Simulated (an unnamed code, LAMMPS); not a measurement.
# Which site? a vacancy of O in HfO2 at 9.10 g/cm^3 with crystalline order left by the classical run (78 atoms): runs compared

At which site of HfO2 at 9.10 g/cm^3 with crystalline order left by the classical run (78 atoms) does a vacancy of O cost least, and what about the site decides it?

Computed with the unnamed code: Kohn-Sham DFT, PBE, PAW (set soft_2), plane waves.

### Step 1. The cell as built

The cell holds 78 atoms: 26 Hf and 52 O. Cell: a = 9.997 Å, b = 9.997 Å, c = 9.997 Å, α = 90.0°, β = 90.0°, γ = 90.0°. It derives from HfO2. 78 atoms (26 Zr, 52 O) placed at random at 5.32 g/cm³, melted at 5000 K for 10 ps at fixed volume with the Morse and Coulomb pair potential with partial charges (Pedone, Malavasi, Menziani, Cormack and Segre, J. Phys. Chem. B 110, 11780 (2006)). Quenched from 5000 K to 300 K at 50 K/ps and fixed volume, held 5 ps, then minimised at fixed cell. Then Zr was replaced by Hf (the potential has no terms for the new elements, so the cell is a start for a DFT relaxation).

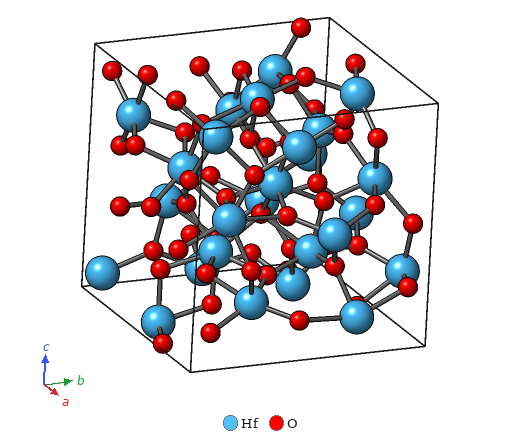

The cell as built. Bonds to atoms that aren't drawn are left out. Some periodic images of atoms are drawn too.

What the set-up can't give: The quench rate of 50 K/ps far exceeds what a furnace or splat quench reaches, so expect more defects and frozen-in strain than in a real sample. The network of bonds at the start is that of the classical potential that made the cell, and needn't be the one that DFT or experiment would give. The Brillouin zone is sampled at Γ only, in a cell whose shortest periodic width is 10 Å. Spin–orbit coupling is left out, which matters for the levels of the heavy elements.

### Step 2. The reference run

The reference is a single point at the end of the relaxation.

Every defect cell starts from the geometry of this run and is relaxed in the fixed cell.

Its input, with most atom lines left out:

```yaml
crystal:
  lattice:
    - [9.9973, 0.0, 0.0]
    - [0.0, 9.9973, 0.0]
    - [0.0, 0.0, 9.9973]
  atoms:
    - { symbol: Hf, position: [0.72111, 0.89004, 0.61352] }
    - { symbol: Hf, position: [0.47396, 0.09814, 0.01344] }
    - { symbol: Hf, position: [0.82595, 0.14004, 0.89739] }
    - { symbol: Hf, position: [0.18799, 0.41938, 0.09055] }
    - { symbol: Hf, position: [0.65339, 0.66714, 0.30652] }
    - { symbol: Hf, position: [0.98803, 0.59916, 0.49368] }
    - { symbol: Hf, position: [0.99991, 0.7738, 0.80304] }
    [... atom lines 8 to 78 left out ...]
kpoints:
  mp_grid: { grid: [1, 1, 1] }
hamiltonian:
  xc: pbe
scf:
  occupations: { method: fermi_dirac, width: 0.025 }
output:
  forces: true
  stress: true
  populations: true
  dos:
    method: { smearing: { sigma: 0.08 } }
    de: 0.1
    projected: { site_lists: { Hf: [Hf], O: [O] } }
  eigenvalues: true
  write_density: true
  write_potential: true
  volumetric_format: npy
```

* free energy per atom: -5620.4131 eV/atom
* r.m.s. force component: 0.00806 eV/Å
* pressure: -9.62 GPa

Filled and empty levels are parted by 4.04 eV (at Γ alone); a semilocal functional tends to put such gaps too low. In a disordered cell it changes from sample to sample, and tail or defect levels can set it.

### Step 3. The runs

Each row is one run, on 4 threads of AMD EPYC (Zen 3), shared host. The free energy is the program's total, comparable only between runs with the same functional, potentials and atoms.

```csv
run,atoms,outcome,"ionic steps, all passes",free energy (eV),time,host memory (GiB)
Single point at the start,78,converged,-,-438390.850,38 s,1.7
Relaxation,78,converged,9,-438392.224,4.2 min,1.8
Single point at the relaxed geometry,78,converged,-,-438392.224,56 s,1.8
"Vacancy of O, site O51",77,converged,11,-437821.375,7.1 min,1.8
"Vacancy of O, site O59",77,converged,12,-437821.465,7.8 min,1.8
"Vacancy of O, site O71",77,converged,5,-437820.905,3.6 min,1.8
"Vacancy of O, site O64",77,converged,16,-437821.432,11 min,1.8
"Vacancy of O, site O56",77,converged,17,-437821.253,11 min,1.8
"Vacancy of O, site O50",77,converged,18,-437821.792,12 min,1.8
"Vacancy of O, site O32",77,converged,19,-437821.378,12 min,1.8
"Vacancy of O, site O72",77,converged,5,-437821.180,3 min,1.8
"Vacancy of O, site O47",77,converged,17,-437821.305,11 min,1.8
```

The surroundings of site O50, the cheapest one, after relaxation: 11 atoms, nearest first, with positions taken from that point. Atoms keep their numbers of the cell before the removal, where the removed atom was number 50.

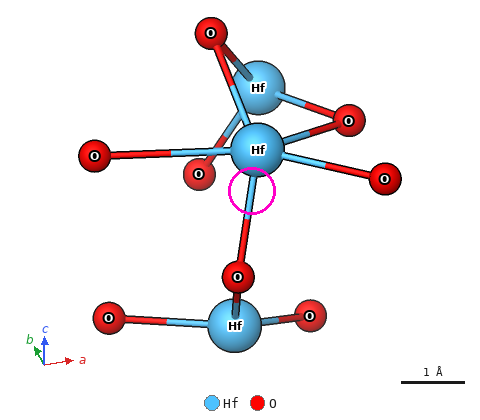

The atoms of the table, within 3.2 Å (arrows a, b, c point along x, y, z); some may hide others. A ring marks the centre wherever it is empty.

```csv
atom,x,y,z,distance (Å),bonds
Hf12,-0.25,-1.07,1.45,1.82,6
O51,1.61,0.06,1.05,1.92,3
O49,-0.77,-1.88,-0.38,2.07,3
Hf14,0.61,1.85,0.75,2.08,6
Hf7,-0.43,-0.67,-2.06,2.21,5
O53,-0.16,2.41,-1.10,2.66,3
O28,-0.50,0.83,2.54,2.72,4
O72,1.17,0.47,-2.79,3.06,3
O54,-2.38,-0.15,-1.94,3.07,3
O31,-2.80,-0.52,1.38,3.17,4
O78,1.48,-2.41,1.45,3.18,3
```

The column of bonds counts only the pairs O-Hf within 2.82 Å; other neighbours, such as metal atoms beside each other in a compound, aren't counted, and periodic images can show an atom twice.

### Step 4. The sites compared

All these cells hold the same atoms, so their energies can be compared with no chemical potential.

```csv
site,neighbours,mean distance (Å),atoms within 6 Å,energy over the best site (eV),before relaxation (eV),gain on relaxing (eV)
O50,Hf3,2.12,73,0.00,0.03,0.70
O59,Hf4,2.31,73,0.33,0.07,0.41
O64,Hf3,2.14,71,0.36,0.00,0.31
O32,Hf4,2.27,70,0.41,0.04,0.29
O51,Hf2,2.00,74,0.42,0.01,0.26
O47,Hf3,2.21,70,0.49,0.15,0.33
O56,Hf3,2.18,74,0.54,0.32,0.45
O72,Hf3,2.14,69,0.61,0.04,0.09
O71,Hf3,2.16,71,0.89,0.30,0.08
```

Neighbours are those of the relaxed host within 2.83 Å (O-Hf); other pairs aren't counted.

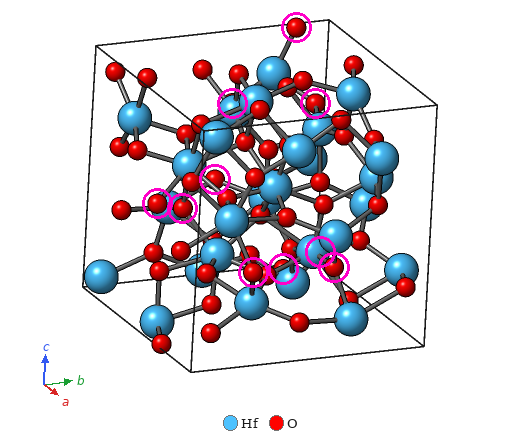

The relaxed cell with the tried sites ringed. Bonds to atoms that aren't drawn are left out. Some periodic images of atoms are drawn too.

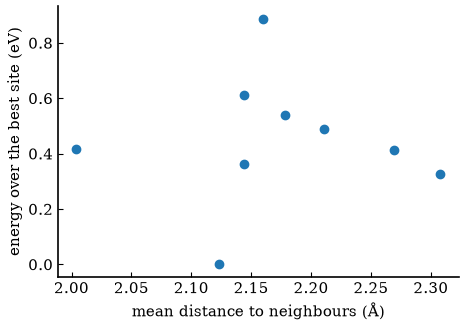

Site energy against the site's surroundings.

### Step 5. Findings

The cheapest site is O50 (3 neighbours, Hf3); the dearest, O71 (3 neighbours, Hf3), costs 0.89 eV more. By coordination the energies over the best site are 0.42 eV with 2 neighbours, 0.00 to 0.89 eV with 3 neighbours and 0.33 to 0.41 eV with 4 neighbours. Relaxation changes the order: the best site before relaxing was O64.

**Limits.** Defects are neutral and interact with their images. The defect cells ran without spin polarisation, so cut bonds can't carry moments. In a disordered cell the relaxation can also rearrange atoms far from the site. Only 9 of the 52 O sites were tried; unless symmetry makes the others alike to these, a cheaper one may exist. The stress is far from hydrostatic: its diagonal is -9.7, -11.2, -8.0 GPa, compression counted positive. The pressure of -9.6 GPa means that a free cell would contract at this level.

The DFT runs together took 84 min of wall time.

[Logs are printed without paths, hosts, clocks, repeated set-up lines and the standing remarks that a program may print on its own settings, such as how far it seeks lower states.]

[Hosts, paths, dates, database ids (printed as entryN), source tags and the programs' standing remarks are cut or masked in the printed files.]
